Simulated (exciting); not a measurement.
Two BSE runs for the Rb L₃ edge of RbBr, space group Pm-3m. Run A: exciting, all-electron LAPW+lo, LDA, exchange and screened direct term (singlet BSE), 3×3×3 shifted k points, 31 conduction bands, |G+q| up to 3 bohr⁻¹ (2 in the exchange term), full RPA screening with nempty = 56, Lorentzian half width 0.64 eV. Run B differs in one setting: k mesh, kernel cutoff, basis, band set, screening or width.

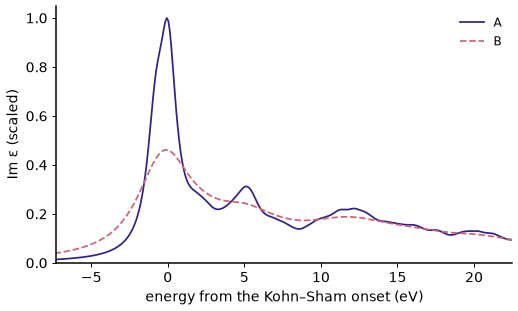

Energy from the Kohn–Sham onset, core level to the lowest empty state found on the meshes used; one zero for both, scaled to A's maximum.

**Question.** Which is the likeliest?

The half width (eV) from 0.64 to 1.92. Against run A the r.m.s. difference is 38 %. The highest maximum lies at -0.1 eV (0.46), against -0.1 eV (1.00). Only the width of each line changes; the area stays. A table step wider than the lines misses their tops. Other settings could leave a like mark; this is the change that was made.

Wall times in the study that this comes from, which may hold more runs than are used here (exciting, LDA, LAPW, RbBr, 2 atoms), on shared hosts:

| run | k-mesh | empty bands | hardware | runs | wall time |
| --- | --- | --- | --- | --- | --- |
| SCF | 4×4×4 | – | 4 MPI ranks of Intel Xeon at 2.70GHz | 2 | 26 to 30 s each |
| core-level BSE | 3×3×3 | 31 | 4 MPI ranks of Intel Xeon at 2.70GHz | 1 | 9.6 min |
| core-level BSE, from stored matrix elements | 3×3×3 | 31 | 4 threads of Intel Xeon at 2.70GHz | 1 | 60 s |

Each time is that of one step. Some steps read the files of earlier runs, which need not all be listed here.

[Hosts, paths, dates, database ids (printed as entryN), source tags and the programs' standing remarks are cut or masked in the printed files.]
